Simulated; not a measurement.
# AlGaN (doublet): PBE, revPBE, r2SCAN, PBE0, B3LYP, CAM-B3LYP over vertical spin and charge gaps and displaced geometries, cc-pVDZ

How well do these functionals follow the top wave-function level for AlGaN (doublet) over vertical spin and charge gaps and displaced geometries?

Computed with an electronic-structure code, Gaussian basis. Level: cc-pVDZ, all electrons in the functionals.

Plan: PBE, revPBE, r2SCAN, PBE0, B3LYP, CAM-B3LYP, at charge 0, doublet; charge 0, quartet; charge 1, singlet; charge 1, triplet; displaced geometry v1; displaced geometry v2 (not every functional at every point).

29 further runs of the same task are left out: 9 for a known fault of the program, 10 that didn't finish, 10 set aside as unsound or not needed.

## 1. The system

The geometry is a PBE0/def2-TZVP stationary point (not a proven minimum). No spin-orbit coupling is included. The filled d shell of Ga may be among the frozen orbitals whatever the setting's name suggests; the logs give the count.

3 atoms, charge 0, spin multiplicity 2.

Atoms are counted from 1 here; the program's logs count them from 0.

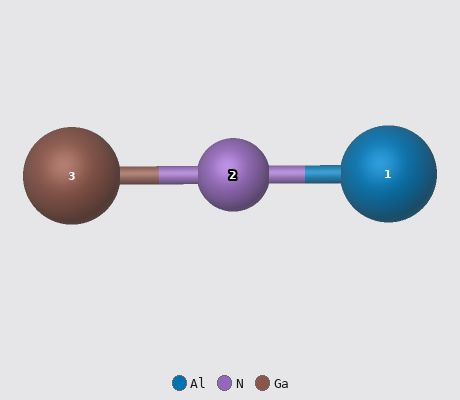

The structure; aluminium blue, nitrogen purple, gallium brown; atoms are numbered from 1 in the order of the file.

No dispersion term is added. B3LYP takes the VWN-RPA correlation.

The geometry shown and the zero of energy belong to the point charge 0, doublet. The yardstick, UCCSD(T), and other wave-function levels (R restricted, U unrestricted, valence and pair active spaces) come from earlier runs.

## 2. PBE, charge 0, doublet

in.yaml

```yaml
crystal:
  periodic: [false, false, false]
  atoms:
    - {symbol: Al, position_ang: [0.000000, 0.000000, -1.732100]}
    - {symbol: N, position_ang: [0.000000, 0.000000, -0.023700]}
    - {symbol: Ga, position_ang: [0.000000, 0.000000, 1.755800]}
basis:
  gaussian: {orbitals: cc-pVDZ}
magnetization: {spin_polarized: true, initial_magnetization: 1}
hamiltonian: {xc: {name: PBE}}
output: {orbitals: {seedname: orbitals}}
```

Launch:

```
$ dft run in.yaml --threads 1 --pin off --events-out ev --progress --plain --max-ram 2393MiB
```

Log, shortened:

```text
Functional definition: PBE
  name "PBE"
  cite "Perdew, Burke & Ernzerhof, Phys. Rev. Lett. 77, 3865 (1996) doi:10.1103/PhysRevLett.77.3865"
  parent pbe
[...]
642 factors; integrals over basis functions are off by at most 3.6e-4 eV
[...]
mean field -60449.89439686 eV, -2221.4926446747 hartree, gradient 8.4e-5 eV, S^2 0.753904; 4 other end points of the search recorded, 0 dependent functions left out
reference -60449.89442572 eV, -2221.4926457353 hartree; 26, 25 occupied and 33, 34 virtual orbitals, 642 factors
Total energy: -60449.89442572 eV, -2221.4926457353 hartree
```

Wall time 7 s (1 thread of Arm Neoverse V1, shared host).

From the report: ⟨S²⟩ of the determinant 0.754 (pure doublet: 0.75).

## 3. PBE, charge 0, quartet

Edit in.yaml of step 2 so:

```diff
@@ -8,3 +8,3 @@
   gaussian: {orbitals: cc-pVDZ}
-magnetization: {spin_polarized: true, initial_magnetization: 1}
+magnetization: {spin_polarized: true, initial_magnetization: 3}
 hamiltonian: {xc: {name: PBE}}
```

Launched as before.

Log, shortened:

```text
Functional definition: PBE
  name "PBE"
  cite "Perdew, Burke & Ernzerhof, Phys. Rev. Lett. 77, 3865 (1996) doi:10.1103/PhysRevLett.77.3865"
  parent pbe
[...]
642 factors; integrals over basis functions are off by at most 3.6e-4 eV
[...]
mean field -60446.36916941 eV, -2221.3630949553 hartree, gradient 1.9e-6 eV, S^2 3.762050; 14 other end points of the search recorded, 0 dependent functions left out
reference -60446.36920025 eV, -2221.3630960885 hartree; 27, 24 occupied and 32, 35 virtual orbitals, 642 factors
Total energy: -60446.36920025 eV, -2221.3630960885 hartree
```

Wall time 23 s (1 thread of Arm Neoverse V1, shared host).

From the report: ⟨S²⟩ of the determinant 3.762 (pure quartet: 3.75).

From charge 0, doublet: +81.3 kcal/mol.

## 4. PBE, charge 1, singlet

Edit in.yaml of step 3 so:

```diff
@@ -8,3 +8,4 @@
   gaussian: {orbitals: cc-pVDZ}
-magnetization: {spin_polarized: true, initial_magnetization: 3}
+total_charge: 1
+magnetization: {spin_polarized: true, initial_magnetization: 0}
 hamiltonian: {xc: {name: PBE}}
```

The command is unchanged.

Log, shortened:

```text
Functional definition: PBE
  name "PBE"
  cite "Perdew, Burke & Ernzerhof, Phys. Rev. Lett. 77, 3865 (1996) doi:10.1103/PhysRevLett.77.3865"
  parent pbe
[...]
642 factors; integrals over basis functions are off by at most 3.6e-4 eV
[...]
mean field -60441.91847435 eV, -2221.1995349287 hartree, gradient 1.9e-5 eV, S^2 0.244951; 10 other end points of the search recorded, 0 dependent functions left out
reference -60441.91850824 eV, -2221.1995361739 hartree; 25, 25 occupied and 34, 34 virtual orbitals, 642 factors
Total energy: -60441.91850824 eV, -2221.1995361739 hartree
```

Run time: 14 s. Hardware: 1 thread of Arm Neoverse V1, shared host.

From the report: ⟨S²⟩ of the determinant 0.245 (pure singlet: 0.00).

From charge 0, doublet: +183.9 kcal/mol.

## 5. PBE, charge 1, triplet

Edit in.yaml of step 4 so:

```diff
@@ -9,3 +9,3 @@
 total_charge: 1
-magnetization: {spin_polarized: true, initial_magnetization: 0}
+magnetization: {spin_polarized: true, initial_magnetization: 2}
 hamiltonian: {xc: {name: PBE}}
```

Same command.

Log, shortened:

```text
Functional definition: PBE
  name "PBE"
  cite "Perdew, Burke & Ernzerhof, Phys. Rev. Lett. 77, 3865 (1996) doi:10.1103/PhysRevLett.77.3865"
  parent pbe
[...]
642 factors; integrals over basis functions are off by at most 3.6e-4 eV
[...]
mean field -60441.28274299 eV, -2221.1761722320 hartree, gradient 7.9e-6 eV, S^2 2.008142; 13 other end points of the search recorded, 0 dependent functions left out
reference -60441.28277827 eV, -2221.1761735284 hartree; 26, 24 occupied and 33, 35 virtual orbitals, 642 factors
Total energy: -60441.28277827 eV, -2221.1761735284 hartree
```

Run time: 15 s. Hardware: 1 thread of Arm Neoverse V1, shared host.

From the report: ⟨S²⟩ of the determinant 2.008 (pure triplet: 2.00).

From charge 0, doublet: +198.6 kcal/mol.

## 6. PBE, displaced geometry v1

in.yaml

```yaml
crystal:
  periodic: [false, false, false]
  atoms:
    - {symbol: Al, position_ang: [-0.015433, -0.009008, -1.710460]}
    - {symbol: N, position_ang: [-0.016266, -0.025151, -0.013213]}
    - {symbol: Ga, position_ang: [0.031698, 0.034159, 1.723673]}
basis:
  gaussian: {orbitals: cc-pVDZ}
magnetization: {spin_polarized: true, initial_magnetization: 1}
hamiltonian: {xc: {name: PBE}}
output: {orbitals: {seedname: orbitals}}
```

Same command.

Log, shortened:

```text
Functional definition: PBE
  name "PBE"
  cite "Perdew, Burke & Ernzerhof, Phys. Rev. Lett. 77, 3865 (1996) doi:10.1103/PhysRevLett.77.3865"
  parent pbe
[...]
644 factors; integrals over basis functions are off by at most 3.5e-4 eV
[...]
mean field -60449.82694067 eV, -2221.4901657051 hartree, gradient 3.8e-5 eV, S^2 0.753803; 4 other end points of the search recorded, 0 dependent functions left out
reference -60449.82696947 eV, -2221.4901667637 hartree; 26, 25 occupied and 33, 34 virtual orbitals, 644 factors
Total energy: -60449.82696947 eV, -2221.4901667637 hartree
```

Run time: 7 s. Hardware: 1 thread of Arm Neoverse V1, shared host.

From the report: ⟨S²⟩ of the determinant 0.754 (pure doublet: 0.75).

From charge 0, doublet: +1.6 kcal/mol.

## 7. PBE, displaced geometry v2

in.yaml

```yaml
crystal:
  periodic: [false, false, false]
  atoms:
    - {symbol: Al, position_ang: [0.084376, 0.005225, -1.737102]}
    - {symbol: N, position_ang: [-0.080498, 0.013599, -0.017109]}
    - {symbol: Ga, position_ang: [-0.003878, -0.018825, 1.754211]}
basis:
  gaussian: {orbitals: cc-pVDZ}
magnetization: {spin_polarized: true, initial_magnetization: 1}
hamiltonian: {xc: {name: PBE}}
output: {orbitals: {seedname: orbitals}}
```

Launched as before.

Log, shortened:

```text
Functional definition: PBE
  name "PBE"
  cite "Perdew, Burke & Ernzerhof, Phys. Rev. Lett. 77, 3865 (1996) doi:10.1103/PhysRevLett.77.3865"
  parent pbe
[...]
642 factors; integrals over basis functions are off by at most 3.4e-4 eV
[...]
mean field -60449.90709881 eV, -2221.4931114625 hartree, gradient 2.6e-5 eV, S^2 0.753988; 4 other end points of the search recorded, 0 dependent functions left out
reference -60449.90712757 eV, -2221.4931125196 hartree; 26, 25 occupied and 33, 34 virtual orbitals, 642 factors
Total energy: -60449.90712757 eV, -2221.4931125196 hartree
```

It took 7.5 s on 1 thread of Arm Neoverse V1, shared host.

From the report: ⟨S²⟩ of the determinant 0.754 (pure doublet: 0.75).

From charge 0, doublet: -0.3 kcal/mol.

## 8. revPBE, charge 0, doublet

in.yaml

```yaml
crystal:
  periodic: [false, false, false]
  atoms:
    - {symbol: Al, position_ang: [0.000000, 0.000000, -1.732100]}
    - {symbol: N, position_ang: [0.000000, 0.000000, -0.023700]}
    - {symbol: Ga, position_ang: [0.000000, 0.000000, 1.755800]}
basis:
  gaussian: {orbitals: cc-pVDZ}
magnetization: {spin_polarized: true, initial_magnetization: 1}
hamiltonian: {xc: {name: revPBE}}
```

The command is unchanged.

Log, shortened:

```text
Functional definition: revPBE
  name "revPBE"
  cite "Zhang & Yang, Phys. Rev. Lett. 80, 890 (1998) doi:10.1103/PhysRevLett.80.890"
  cite "Perdew, Burke & Ernzerhof, Phys. Rev. Lett. 77, 3865 (1996) doi:10.1103/PhysRevLett.77.3865"
[...]
642 factors; integrals over basis functions are off by at most 3.6e-4 eV
[...]
mean field -60457.54026785 eV, -2221.7736252509 hartree, gradient 6.8e-5 eV, S^2 0.754489; 4 other end points of the search recorded, 0 dependent functions left out
reference -60457.54030382 eV, -2221.7736265726 hartree; 26, 25 occupied and 33, 34 virtual orbitals, 642 factors
Total energy: -60457.54030382 eV, -2221.7736265726 hartree
```

Wall time 7 s (1 thread of Arm Neoverse V1, shared host).

From the report: ⟨S²⟩ of the determinant 0.754 (pure doublet: 0.75).

## 9. revPBE, displaced geometry v1

in.yaml

```yaml
crystal:
  periodic: [false, false, false]
  atoms:
    - {symbol: Al, position_ang: [-0.015433, -0.009008, -1.710460]}
    - {symbol: N, position_ang: [-0.016266, -0.025151, -0.013213]}
    - {symbol: Ga, position_ang: [0.031698, 0.034159, 1.723673]}
basis:
  gaussian: {orbitals: cc-pVDZ}
magnetization: {spin_polarized: true, initial_magnetization: 1}
hamiltonian: {xc: {name: revPBE}}
```

The command is unchanged.

Log, shortened:

```text
Functional definition: revPBE
  name "revPBE"
  cite "Zhang & Yang, Phys. Rev. Lett. 80, 890 (1998) doi:10.1103/PhysRevLett.80.890"
  cite "Perdew, Burke & Ernzerhof, Phys. Rev. Lett. 77, 3865 (1996) doi:10.1103/PhysRevLett.77.3865"
[...]
644 factors; integrals over basis functions are off by at most 3.5e-4 eV
[...]
mean field -60457.46218257 eV, -2221.7707556697 hartree, gradient 5.4e-5 eV, S^2 0.754372; 4 other end points of the search recorded, 0 dependent functions left out
reference -60457.46221846 eV, -2221.7707569888 hartree; 26, 25 occupied and 33, 34 virtual orbitals, 644 factors
Total energy: -60457.46221846 eV, -2221.7707569888 hartree
```

Run time: 7.5 s. Hardware: 1 thread of Arm Neoverse V1, shared host.

From the report: ⟨S²⟩ of the determinant 0.754 (pure doublet: 0.75).

From charge 0, doublet: +1.8 kcal/mol.

## 10. r2SCAN, charge 0, doublet

in.yaml

```yaml
crystal:
  periodic: [false, false, false]
  atoms:
    - {symbol: Al, position_ang: [0.000000, 0.000000, -1.732100]}
    - {symbol: N, position_ang: [0.000000, 0.000000, -0.023700]}
    - {symbol: Ga, position_ang: [0.000000, 0.000000, 1.755800]}
basis:
  gaussian: {orbitals: cc-pVDZ}
magnetization: {spin_polarized: true, initial_magnetization: 1}
hamiltonian: {xc: {name: r2SCAN}}
output: {forces: true}
```

Same command.

Log:

```text
Functional definition: r2SCAN
  name "r2SCAN"
  cite "Furness, Kaplan, Ning, Perdew & Sun, J. Phys. Chem. Lett. 11, 8208 (2020) doi:10.1021/acs.jpclett.0c02405"
  cite "Furness, Kaplan, Ning, Perdew & Sun, J. Phys. Chem. Lett. 11, 9248 (2020) doi:10.1021/acs.jpclett.0c03077"
  parent r2scan
  parameter k0 = 0.174
  parameter k1 = 0.065
  parameter a1 = 4.9479
  exchange = r2scan_x(k0 = k0, k1 = k1, a1 = a1)
  correlation = r2scan_c
642 factors; integrals over basis functions are off by at most 3.6e-4 eV
mean field evaluation 1: about -60444.3273 eV, gradient 5.9e1 eV
mean field evaluation 2: about -60302.1809 eV, gradient 1.1e2 eV
mean field evaluation 4: about -60450.6560 eV, gradient 3.3e1 eV
mean field evaluation 8: about -60461.0847 eV, gradient 5.7e-1 eV
mean field evaluation 16: about -60461.0863 eV, gradient 8.4e-4 eV
mean field evaluation 32: about -60460.6999 eV, gradient 5.6e0 eV
mean field -60461.08628190 eV, -2221.9039388637 hartree, gradient 4.4e-5 eV, S^2 0.759875; 5 other end points of the search recorded, 0 dependent functions left out
the calculation of the forces begins
reference -60461.08629583 eV, -2221.9039393756 hartree; 26, 25 occupied and 33, 34 virtual orbitals, 642 factors
Total energy: -60461.08629583 eV, -2221.9039393756 hartree
Atom 0 at     0.000000     0.000000    -1.732100 Å, force     0.000000     0.000000    -0.830664 eV/Å
Atom 1 at     0.000000     0.000000    -0.023700 Å, force    -0.000000    -0.000000     0.499352 eV/Å
Atom 2 at     0.000000     0.000000     1.755800 Å, force     0.000000     0.000000     0.331312 eV/Å
Dipole moment:     0.000000    -0.000000    -0.164351 e Å
```

Wall time 18 s (1 thread of Arm Neoverse V1, shared host).

From the report: ⟨S²⟩ of the determinant 0.760 (pure doublet: 0.75).

## 11. r2SCAN, charge 0, quartet

Edit in.yaml of step 10 so:

```diff
@@ -8,3 +8,3 @@
   gaussian: {orbitals: cc-pVDZ}
-magnetization: {spin_polarized: true, initial_magnetization: 1}
+magnetization: {spin_polarized: true, initial_magnetization: 3}
 hamiltonian: {xc: {name: r2SCAN}}
```

Same command.

Log:

```text
Functional definition: r2SCAN
  name "r2SCAN"
  cite "Furness, Kaplan, Ning, Perdew & Sun, J. Phys. Chem. Lett. 11, 8208 (2020) doi:10.1021/acs.jpclett.0c02405"
  cite "Furness, Kaplan, Ning, Perdew & Sun, J. Phys. Chem. Lett. 11, 9248 (2020) doi:10.1021/acs.jpclett.0c03077"
  parent r2scan
  parameter k0 = 0.174
  parameter k1 = 0.065
  parameter a1 = 4.9479
  exchange = r2scan_x(k0 = k0, k1 = k1, a1 = a1)
  correlation = r2scan_c
642 factors; integrals over basis functions are off by at most 3.6e-4 eV
mean field evaluation 1: about -60441.9002 eV, gradient 5.7e1 eV
mean field evaluation 2: about -60314.3644 eV, gradient 1.0e2 eV
mean field evaluation 4: about -60457.7675 eV, gradient 4.9e0 eV
mean field evaluation 8: about -60457.8856 eV, gradient 2.5e-1 eV
mean field evaluation 16: about -60457.8843 eV, gradient 1.4e-4 eV
mean field evaluation 32: about -60457.3432 eV, gradient 2.2e0 eV
mean field evaluation 64: about -60457.6900 eV, gradient 4.4e-1 eV
mean field evaluation 96: about -60457.7238 eV, gradient 1.1e0 eV
mean field -60457.88432169 eV, -2221.7862689964 hartree, gradient 2.0e-5 eV, S^2 3.790688; 11 other end points of the search recorded, 0 dependent functions left out
the calculation of the forces begins
reference -60457.88433660 eV, -2221.7862695442 hartree; 27, 24 occupied and 32, 35 virtual orbitals, 642 factors
Total energy: -60457.88433660 eV, -2221.7862695442 hartree
Atom 0 at     0.000000     0.000000    -1.732100 Å, force    -0.000000     0.000000    -0.437235 eV/Å
Atom 1 at     0.000000     0.000000    -0.023700 Å, force    -0.000000    -0.000000     1.372428 eV/Å
Atom 2 at     0.000000     0.000000     1.755800 Å, force    -0.000000    -0.000000    -0.935193 eV/Å
Dipole moment:    -0.000000    -0.000000    -0.042694 e Å
```

Run time: 42 s. Hardware: 1 thread of Arm Neoverse V1, shared host.

From the report: ⟨S²⟩ of the determinant 3.791 (pure quartet: 3.75).

From charge 0, doublet: +73.8 kcal/mol.

## 12. r2SCAN, charge 1, singlet

Edit in.yaml of step 11 so:

```diff
@@ -8,3 +8,4 @@
   gaussian: {orbitals: cc-pVDZ}
-magnetization: {spin_polarized: true, initial_magnetization: 3}
+total_charge: 1
+magnetization: {spin_polarized: true, initial_magnetization: 0}
 hamiltonian: {xc: {name: r2SCAN}}
```

Launched as before.

Log:

```text
Functional definition: r2SCAN
  name "r2SCAN"
  cite "Furness, Kaplan, Ning, Perdew & Sun, J. Phys. Chem. Lett. 11, 8208 (2020) doi:10.1021/acs.jpclett.0c02405"
  cite "Furness, Kaplan, Ning, Perdew & Sun, J. Phys. Chem. Lett. 11, 9248 (2020) doi:10.1021/acs.jpclett.0c03077"
  parent r2scan
  parameter k0 = 0.174
  parameter k1 = 0.065
  parameter a1 = 4.9479
  exchange = r2scan_x(k0 = k0, k1 = k1, a1 = a1)
  correlation = r2scan_c
642 factors; integrals over basis functions are off by at most 3.6e-4 eV
mean field evaluation 1: about -60414.3716 eV, gradient 8.5e1 eV
mean field evaluation 2: about -60210.8129 eV, gradient 1.2e2 eV
mean field evaluation 4: about -60429.5045 eV, gradient 4.6e1 eV
mean field evaluation 8: about -60452.1013 eV, gradient 8.3e0 eV
mean field evaluation 16: about -60452.9762 eV, gradient 6.0e-1 eV
mean field evaluation 32: about -60452.8965 eV, gradient 2.6e-1 eV
mean field evaluation 64: about -60453.1324 eV, gradient 1.9e-3 eV
mean field evaluation 96: about -60453.1324 eV, gradient 7.0e-6 eV
mean field -60453.13240482 eV, -2221.6116392721 hartree, gradient 3.2e-5 eV, S^2 0.691072; 10 other end points of the search recorded, 0 dependent functions left out
the calculation of the forces begins
reference -60453.13242144 eV, -2221.6116398829 hartree; 25, 25 occupied and 34, 34 virtual orbitals, 642 factors
Total energy: -60453.13242144 eV, -2221.6116398829 hartree
Atom 0 at     0.000000     0.000000    -1.732100 Å, force     0.000000     0.000000    -0.024827 eV/Å
Atom 1 at     0.000000     0.000000    -0.023700 Å, force    -0.000000    -0.000000     0.566118 eV/Å
Atom 2 at     0.000000     0.000000     1.755800 Å, force     0.000000     0.000000    -0.541291 eV/Å
Dipole moment:    -0.000000    -0.000000    -0.854964 e Å
```

It took 38 s on 1 thread of Arm Neoverse V1, shared host.

From the report: ⟨S²⟩ of the determinant 0.691 (pure singlet: 0.00). The determinant is far from a pure spin state, so its energy mixes those of several spin states (harmless only where they are near-degenerate, as at dissociation).

From charge 0, doublet: +183.4 kcal/mol.

## 13. r2SCAN, charge 1, triplet

Edit in.yaml of step 12 so:

```diff
@@ -9,3 +9,3 @@
 total_charge: 1
-magnetization: {spin_polarized: true, initial_magnetization: 0}
+magnetization: {spin_polarized: true, initial_magnetization: 2}
 hamiltonian: {xc: {name: r2SCAN}}
```

The command is unchanged.

Log:

```text
Functional definition: r2SCAN
  name "r2SCAN"
  cite "Furness, Kaplan, Ning, Perdew & Sun, J. Phys. Chem. Lett. 11, 8208 (2020) doi:10.1021/acs.jpclett.0c02405"
  cite "Furness, Kaplan, Ning, Perdew & Sun, J. Phys. Chem. Lett. 11, 9248 (2020) doi:10.1021/acs.jpclett.0c03077"
  parent r2scan
  parameter k0 = 0.174
  parameter k1 = 0.065
  parameter a1 = 4.9479
  exchange = r2scan_x(k0 = k0, k1 = k1, a1 = a1)
  correlation = r2scan_c
642 factors; integrals over basis functions are off by at most 3.6e-4 eV
mean field evaluation 1: about -60417.0358 eV, gradient 8.5e1 eV
mean field evaluation 2: about -60256.1443 eV, gradient 1.1e2 eV
mean field evaluation 4: about -60448.1449 eV, gradient 2.1e1 eV
mean field evaluation 8: about -60452.6970 eV, gradient 9.4e-1 eV
mean field evaluation 16: about -60452.7052 eV, gradient 5.0e-4 eV
mean field evaluation 32: about -60452.4000 eV, gradient 1.7e-6 eV
mean field -60452.70524234 eV, -2221.5959413407 hartree, gradient 8.2e-6 eV, S^2 2.012409; 4 other end points of the search recorded, 0 dependent functions left out
the calculation of the forces begins
reference -60452.70525918 eV, -2221.5959419594 hartree; 26, 24 occupied and 33, 35 virtual orbitals, 642 factors
Total energy: -60452.70525918 eV, -2221.5959419594 hartree
Atom 0 at     0.000000     0.000000    -1.732100 Å, force    -0.000000    -0.000000     0.285596 eV/Å
Atom 1 at     0.000000     0.000000    -0.023700 Å, force    -0.000000    -0.000000     0.919719 eV/Å
Atom 2 at     0.000000     0.000000     1.755800 Å, force     0.000000     0.000000    -1.205315 eV/Å
Dipole moment:     0.000000    -0.000000    -0.747546 e Å
```

Run time: 16 s. Hardware: 1 thread of Arm Neoverse V1, shared host.

From the report: ⟨S²⟩ of the determinant 2.012 (pure triplet: 2.00).

From charge 0, doublet: +193.3 kcal/mol.

## 14. r2SCAN, displaced geometry v1

in.yaml

```yaml
crystal:
  periodic: [false, false, false]
  atoms:
    - {symbol: Al, position_ang: [-0.015433, -0.009008, -1.710460]}
    - {symbol: N, position_ang: [-0.016266, -0.025151, -0.013213]}
    - {symbol: Ga, position_ang: [0.031698, 0.034159, 1.723673]}
basis:
  gaussian: {orbitals: cc-pVDZ}
magnetization: {spin_polarized: true, initial_magnetization: 1}
hamiltonian: {xc: {name: r2SCAN}}
```

The command is unchanged.

Log, shortened:

```text
Functional definition: r2SCAN
  name "r2SCAN"
  cite "Furness, Kaplan, Ning, Perdew & Sun, J. Phys. Chem. Lett. 11, 8208 (2020) doi:10.1021/acs.jpclett.0c02405"
  cite "Furness, Kaplan, Ning, Perdew & Sun, J. Phys. Chem. Lett. 11, 9248 (2020) doi:10.1021/acs.jpclett.0c03077"
  parent r2scan
[...]
644 factors; integrals over basis functions are off by at most 3.5e-4 eV
[...]
mean field -60461.04009764 eV, -2221.9022416234 hartree, gradient 1.4e-5 eV, S^2 0.759621; 6 other end points of the search recorded, 0 dependent functions left out
reference -60461.04011152 eV, -2221.9022421333 hartree; 26, 25 occupied and 33, 34 virtual orbitals, 644 factors
Total energy: -60461.04011152 eV, -2221.9022421333 hartree
```

Wall time 27 s (1 thread of Arm Neoverse V1, shared host).

From the report: ⟨S²⟩ of the determinant 0.760 (pure doublet: 0.75).

From charge 0, doublet: +1.1 kcal/mol.

## 15. r2SCAN, displaced geometry v2

in.yaml

```yaml
crystal:
  periodic: [false, false, false]
  atoms:
    - {symbol: Al, position_ang: [0.084376, 0.005225, -1.737102]}
    - {symbol: N, position_ang: [-0.080498, 0.013599, -0.017109]}
    - {symbol: Ga, position_ang: [-0.003878, -0.018825, 1.754211]}
basis:
  gaussian: {orbitals: cc-pVDZ}
magnetization: {spin_polarized: true, initial_magnetization: 1}
hamiltonian: {xc: {name: r2SCAN}}
```

Same command.

Log, shortened:

```text
Functional definition: r2SCAN
  name "r2SCAN"
  cite "Furness, Kaplan, Ning, Perdew & Sun, J. Phys. Chem. Lett. 11, 8208 (2020) doi:10.1021/acs.jpclett.0c02405"
  cite "Furness, Kaplan, Ning, Perdew & Sun, J. Phys. Chem. Lett. 11, 9248 (2020) doi:10.1021/acs.jpclett.0c03077"
  parent r2scan
[...]
642 factors; integrals over basis functions are off by at most 3.4e-4 eV
[...]
mean field -60461.09370759 eV, -2221.9042117526 hartree, gradient 7.1e-5 eV, S^2 0.760261; 6 other end points of the search recorded, 0 dependent functions left out
reference -60461.09372156 eV, -2221.9042122662 hartree; 26, 25 occupied and 33, 34 virtual orbitals, 642 factors
Total energy: -60461.09372156 eV, -2221.9042122662 hartree
```

Wall time 27 s (1 thread of Arm Neoverse V1, shared host).

From the report: ⟨S²⟩ of the determinant 0.760 (pure doublet: 0.75).

From charge 0, doublet: -0.2 kcal/mol.

(Continued in part 2 of 3.)
